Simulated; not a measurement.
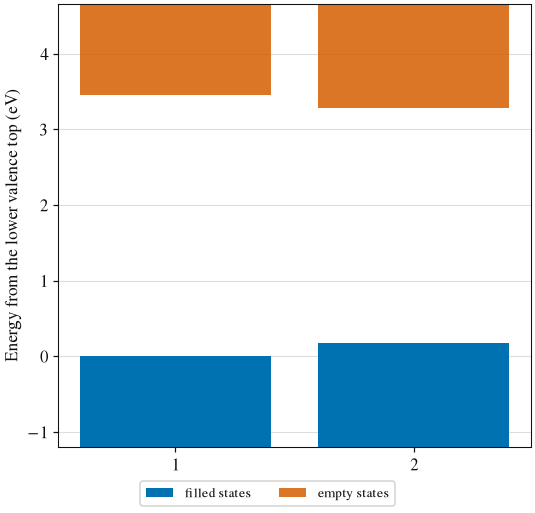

Band line-up at the interface of CdCl₂(001) with a film of ZnCl₂(001) strained to its plane (in-plane strains 8.5 and 8.5 %); bulk band edges are aligned through the mean electrostatic potential of the relaxed stack. DFT PBE+D3(BJ), scalar-relativistic, plane waves, PAW.

### Which column is which crystal?

1 is CdCl₂ and 2 is ZnCl₂. The gap of CdCl₂ is 3.45 eV and that of the strained ZnCl₂ 3.10 eV.

### What are the offsets and the type of line-up?

Going from CdCl₂ to ZnCl₂, the valence top moves by 0.17 eV and the conduction bottom by −0.17 eV. The line-up is type I (straddling): both edges of ZnCl₂ lie inside the gap of CdCl₂, so electrons and holes both collect in ZnCl₂.

Semilocal gaps are too small, which bears most on the conduction side.
